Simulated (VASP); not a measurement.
# Mg on the Ga site in a supercell of GaN, part 4 of 8

Aim: the formation energy and local structure of Mg on the Ga site in GaN. The start is a cell from a database of measured crystal structures.

VASP 6.6.1, plane waves and PAW; the level of theory is named at each step.

So far. Step 2 (Relaxing the host crystal): The run ended after 3 ionic steps, 0.043 eV below its first step, once forces and stress met EDIFFG = -0.02.

The database entry behind the starting cell differs from later determinations by our own check (about 0.3 % short, ideal inner coordinate), so it need not match the best structure at ambient conditions.

## 4. The supercell without the defect

Level of this step: PBEsol; plane waves and PAW (Ga, N) (VASP).

System of this step: GaN. The cell holds 128 atoms: 64 Ga and 64 N. Cell: a = 12.865 Å, b = 12.865 Å, c = 10.481 Å, α = 90.0°, β = 90.0°, γ = 120.0°. It derives from GaN.

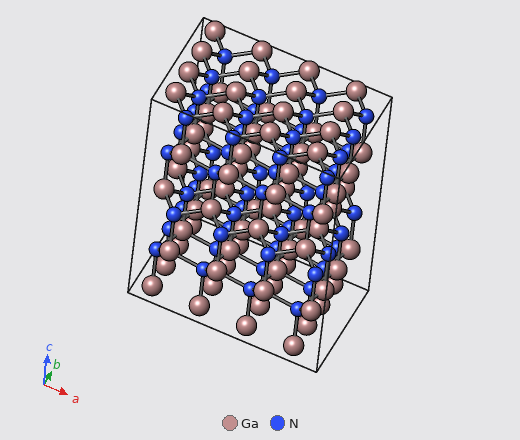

The cell of this step (gallium pink, nitrogen blue). Some periodic images of atoms are drawn too.

The same cell, mesh and cutoff without the defect give the energy to subtract and, in a gapped host, the band edges to count from, so that most errors cancel.

INCAR reads:

```
SYSTEM = GaN
PREC = Normal
ENCUT = 400
EDIFF = 1E-05
NELM = 120
ISMEAR = 0
SIGMA = 0.05
LREAL = Auto
ALGO = Fast
GGA = PS
NBANDS = 352
LORBIT = 11
LWAVE = .FALSE.
LCHARG = .FALSE.
NCORE = 4
LASPH = .TRUE.
```

POSCAR reads:

```
GaN
1.0
   12.8645120352      0.0000000000      0.0000000000
   -6.4322560176     11.1409942296      0.0000000000
    0.0000000000      0.0000000000     10.4812921330
Ga N
64 64
Direct
    0.1666666667      0.0833333333      0.2496363598
    0.1666666667      0.0833333333      0.7496363598
    0.1666666667      0.3333333333      0.2496363598
    0.1666666667      0.3333333333      0.7496363598
    0.1666666667      0.5833333333      0.2496363598
    0.1666666667      0.5833333333      0.7496363598
    0.1666666667      0.8333333333      0.2496363598
    0.1666666667      0.8333333333      0.7496363598
    0.4166666667      0.0833333333      0.2496363598
    0.4166666667      0.0833333333      0.7496363598
    0.4166666667      0.3333333333      0.2496363598
    0.4166666667      0.3333333333      0.7496363598
    0.4166666667      0.5833333333      0.2496363598
    0.4166666667      0.5833333333      0.7496363598
    0.4166666667      0.8333333333      0.2496363598
    0.4166666667      0.8333333333      0.7496363598
    0.6666666667      0.0833333333      0.2496363598
    0.6666666667      0.0833333333      0.7496363598
    0.6666666667      0.3333333333      0.2496363598
    0.6666666667      0.3333333333      0.7496363598
    0.6666666667      0.5833333333      0.2496363598
    0.6666666667      0.5833333333      0.7496363598
    0.6666666667      0.8333333333      0.2496363598
    0.6666666667      0.8333333333      0.7496363598
    0.9166666667      0.0833333333      0.2496363598
    0.9166666667      0.0833333333      0.7496363598
    0.9166666667      0.3333333333      0.2496363598
    0.9166666667      0.3333333333      0.7496363598
    0.9166666667      0.5833333333      0.2496363598
    0.9166666667      0.5833333333      0.7496363598
[... 92 atom lines left out ...]
    0.8333333333      0.4166666667      0.1878636402
    0.8333333333      0.4166666667      0.6878636402
    0.8333333333      0.6666666667      0.1878636402
    0.8333333333      0.6666666667      0.6878636402
    0.8333333333      0.9166666667      0.1878636402
    0.8333333333      0.9166666667      0.6878636402
```

KPOINTS reads:

```
Automatic mesh
0
Gamma
1 1 1
0 0 0
```

PAW data sets: Ga and N (PBE family, release 64).

Started as:

```console
$ mpirun -np 16 vasp_gam
```

What it wrote:

```text
[banner, memory and clock lines left out]
running   16 mpi-ranks, on    1 nodes
 distrk:  each k-point on   16 cores,    1 groups
 distr:  one band on    4 cores,    4 groups

 POSCAR found type information on POSCAR GaN
 POSCAR found :  2 types and     128 ions
 [... a notice as in an earlier step ...]

 LDA part: xc-table for (Slater+PW92), standard interpolation
 POSCAR, INCAR and KPOINTS ok, starting setup
 FFT: planning ... GRIDC
 FFT: planning ... GRID_SOFT
 FFT: planning ... GRID
 WAVECAR not read
 entering main loop
       N       E                     dE             d eps       ncg     rms          rms(c)
DAV:   1     0.342130389086E+04    0.34213E+04   -0.22905E+05   704   0.112E+03
DAV:   2    -0.549316137493E+03   -0.39706E+04   -0.37168E+04   888   0.276E+02
DAV:   3    -0.941630532652E+03   -0.39231E+03   -0.38665E+03   880   0.905E+01
DAV:   4    -0.952838929666E+03   -0.11208E+02   -0.11125E+02   920   0.156E+01
DAV:   5    -0.953139055521E+03   -0.30013E+00   -0.29960E+00   912   0.229E+00    0.700E+01
RMM:   6    -0.833848857998E+03    0.11929E+03   -0.42818E+02   740   0.244E+01    0.291E+01
RMM:   7    -0.836471856461E+03   -0.26230E+01   -0.77271E+01   862   0.105E+01    0.167E+01
RMM:   8    -0.834545060841E+03    0.19268E+01   -0.66700E+00   826   0.389E+00    0.283E+00
RMM:   9    -0.834494779909E+03    0.50281E-01   -0.14870E+00   919   0.139E+00    0.120E+00
RMM:  10    -0.834519467751E+03   -0.24688E-01   -0.49595E-01   913   0.815E-01    0.745E-01
RMM:  11    -0.834527298514E+03   -0.78308E-02   -0.13521E-01   873   0.532E-01    0.503E-01
RMM:  12    -0.834517872795E+03    0.94257E-02   -0.34831E-02   889   0.248E-01    0.706E-02
RMM:  13    -0.834519184877E+03   -0.13121E-02   -0.12668E-02   933   0.126E-01    0.120E-01
RMM:  14    -0.834518745371E+03    0.43951E-03   -0.17661E-03   890   0.602E-02    0.318E-02
RMM:  15    -0.834518770651E+03   -0.25280E-04   -0.54962E-04   913   0.288E-02    0.237E-02
RMM:  16    -0.834518794573E+03   -0.23922E-04   -0.12780E-04   860   0.141E-02    0.273E-02
RMM:  17    -0.834518777984E+03    0.16590E-04   -0.53211E-05   773   0.948E-03    0.165E-02
RMM:  18    -0.834518778998E+03   -0.10144E-05   -0.12586E-05   613   0.473E-03
   1 F= -.83451878E+03 E0= -.83451878E+03  d E =-.103111E-15
```

Wall time 27 s (16 MPI ranks of AMD EPYC 9R45, shared host); peak memory 2.7 GiB; 4.6 min of CPU time.

From OUTCAR (step 4):

```text
  LATTYP: Found a hexagonal cell.
 ALAT       =    12.8645120352
 C/A-ratio  =     0.8147446327

 Found      1 irreducible k-points:

   k-points           NKPTS =      1   k-points in BZ     NKDIM =      1   number of bands    NBANDS=    352

   dimension x,y,z NGX =    64 NGY =   64 NGZ =   54
   dimension x,y,z NGXF=   128 NGYF=  128 NGZF=  108

   ENCUT  =  400.0 eV  29.40 Ry    5.42 a.u.  20.98 20.98 17.09*2*pi/ulx,y,z

   NELECT =     512.0000    total number of electrons

 E-fermi :   2.9486

 k-point     1 :       0.0000    0.0000    0.0000
  band No.  band energies     occupation
    ...
    252       2.1757      2.00000
    253       2.1757      2.00000
    254       2.6206      2.00000
    255       2.6570      2.00000
    256       2.6576      2.00000
    257       4.3877      0.00000
    258       6.7372      0.00000
    259       6.7372      0.00000
    260       6.7390      0.00000
    261       6.7841      0.00000
    ...

  Total      -27.6213992    -27.6213992    -35.5447038      0.0000000      0.0000000      0.0000000
  in kB      -29.4594181    -29.4594181    -37.9099655      0.0000000      0.0000000      0.0000000
  external PRESSURE =     -32.2762672 kB  Pullay stress =       0.0000000 kB

  energy-cutoff  :      400.00
  volume of cell :     1502.21
      direct lattice vectors                 reciprocal lattice vectors
    12.864512035  0.000000000  0.000000000     0.077733224  0.044879298  0.000000000
    -6.432256018 11.140994230  0.000000000     0.000000000  0.089758596  0.000000000
     0.000000000  0.000000000 10.481292133     0.000000000  0.000000000  0.095408084

 POSITION                                       TOTAL-FORCE (eV/Angst)
 -----------------------------------------------------------------------------------
      1.60806      0.92842      2.61651         0.000000     -0.000000     -0.025277
      1.60806      0.92842      7.85716         0.000000      0.000000     -0.025277
      0.00000      3.71366      2.61651         0.000000     -0.000000     -0.025277
      0.00000      3.71366      7.85716        -0.000000     -0.000000     -0.025277
     -1.60806      6.49891      2.61651         0.000000     -0.000000     -0.025277
     -1.60806      6.49891      7.85716         0.000000     -0.000000     -0.025277
     -3.21613      9.28416      2.61651         0.000000     -0.000000     -0.025277
     -3.21613      9.28416      7.85716         0.000000      0.000000     -0.025277
      4.82419      0.92842      2.61651         0.000000     -0.000000     -0.025277
      4.82419      0.92842      7.85716         0.000000     -0.000000     -0.025277
      3.21613      3.71366      2.61651         0.000000     -0.000000     -0.025277
      3.21613      3.71366      7.85716        -0.000000      0.000000     -0.025277
      1.60806      6.49891      2.61651        -0.000000     -0.000000     -0.025277
      1.60806      6.49891      7.85716         0.000000      0.000000     -0.025277
      0.00000      9.28416      2.61651         0.000000     -0.000000     -0.025277
      0.00000      9.28416      7.85716         0.000000     -0.000000     -0.025277
      8.04032      0.92842      2.61651         0.000000     -0.000000     -0.025277
      8.04032      0.92842      7.85716         0.000000     -0.000000     -0.025277
      6.43226      3.71366      2.61651        -0.000000     -0.000000     -0.025277
      6.43226      3.71366      7.85716         0.000000      0.000000     -0.025277
      4.82419      6.49891      2.61651         0.000000     -0.000000     -0.025277
      4.82419      6.49891      7.85716         0.000000     -0.000000     -0.025277
      3.21613      9.28416      2.61651         0.000000     -0.000000     -0.025277
      3.21613      9.28416      7.85716         0.000000     -0.000000     -0.025277
     11.25645      0.92842      2.61651         0.000000     -0.000000     -0.025277
     11.25645      0.92842      7.85716         0.000000      0.000000     -0.025277
      9.64838      3.71366      2.61651         0.000000     -0.000000     -0.025277
      9.64838      3.71366      7.85716        -0.000000      0.000000     -0.025277
      8.04032      6.49891      2.61651        -0.000000     -0.000000     -0.025277
      8.04032      6.49891      7.85716         0.000000     -0.000000     -0.025277
      6.43226      9.28416      2.61651         0.000000     -0.000000     -0.025277
      6.43226      9.28416      7.85716         0.000000     -0.000000     -0.025277
     -0.00000      1.85683      5.23683        -0.000000      0.000000     -0.025277
     -0.00000      1.85683     10.47748         0.000000      0.000000     -0.025277
     -1.60806      4.64208      5.23683         0.000000      0.000000     -0.025277
     -1.60806      4.64208     10.47748        -0.000000      0.000000     -0.025277
     -3.21613      7.42733      5.23683         0.000000      0.000000     -0.025277
     -3.21613      7.42733     10.47748        -0.000000      0.000000     -0.025277
[...]
-----------------------------------------------------------------------------------
    total drift:                                0.000743      0.001316     -2.205992

  FREE ENERGIE OF THE ION-ELECTRON SYSTEM (eV)
  ---------------------------------------------------
  free  energy   TOTEN  =      -834.5187789980 eV

  energy  without entropy=     -834.5187789980  energy(sigma->0) =     -834.51877900

 total charge
# of ion       s       p       d       tot
------------------------------------------
    1        1.013   1.408   0.376   2.797
    2        1.013   1.408   0.376   2.797
    3        1.013   1.408   0.376   2.797
    4        1.013   1.408   0.376   2.797
    5        1.013   1.408   0.376   2.797
    6        1.013   1.408   0.376   2.797
    7        1.013   1.408   0.376   2.797
    8        1.013   1.408   0.376   2.797
    9        1.013   1.408   0.376   2.797
   10        1.013   1.408   0.376   2.797
   11        1.013   1.408   0.376   2.797
   12        1.013   1.408   0.376   2.797
   13        1.013   1.408   0.376   2.797
   14        1.013   1.408   0.376   2.797
   15        1.013   1.408   0.376   2.797
   16        1.013   1.408   0.376   2.797
   17        1.013   1.408   0.376   2.797
   18        1.013   1.408   0.376   2.797
   19        1.013   1.408   0.376   2.797
   20        1.013   1.408   0.376   2.797
   21        1.013   1.408   0.376   2.797
   22        1.013   1.408   0.376   2.797
   23        1.013   1.408   0.376   2.797
   24        1.013   1.408   0.376   2.797
   25        1.013   1.408   0.376   2.797
   26        1.013   1.408   0.376   2.797
   27        1.013   1.408   0.376   2.797
   28        1.013   1.408   0.376   2.797
   29        1.013   1.408   0.376   2.797
   30        1.013   1.408   0.376   2.797
   31        1.013   1.408   0.376   2.797
   32        1.013   1.408   0.376   2.797
   33        1.013   1.408   0.376   2.797
   34        1.013   1.408   0.376   2.797
   35        1.013   1.408   0.376   2.797
   36        1.013   1.408   0.376   2.797
   37        1.013   1.408   0.376   2.797
[...]
--------------------------------------------------
tot        143.567 246.370  24.064 414.001

[... 2 parts as in an earlier step ...]

[... 3 further parts left out ...]
```

This step gave:

```
electronic cycles   : 18
electrons           : 512
free energy (TOTEN) : -834.5188 eV
Fermi energy        : 2.949 eV
gap on the k-mesh   : 1.730 eV
```

No direct gap is given, since this cell folds other wave vectors onto the zone centre.

At this cutoff and mesh the cell shows a pressure of -3.2 GPa, where the relaxation had removed it: an error of the smaller basis, which host and defect cells share.

The perfect cell has a gap of 1.73 eV on this mesh, with its valence-band top at 2.658 eV, and charged states follow.

(Part 4 of 8 ends here.)

[Lines on the potential files, build, host, timing and source positions are cut from VASP's logs without a mark.]

[Logs are printed without paths, hosts, clocks, repeated set-up lines and the standing remarks that a program may print on its own settings, such as how far it seeks lower states.]

[Hosts, paths, dates, database ids (printed as entryN), source tags and the programs' standing remarks are cut or masked in the printed files.]

[Runs that stopped without an error message from VASP are left out.]

[In band tables of VASP the shares of atoms and orbitals are scaled to a sum of 1 inside the atoms' spheres.]
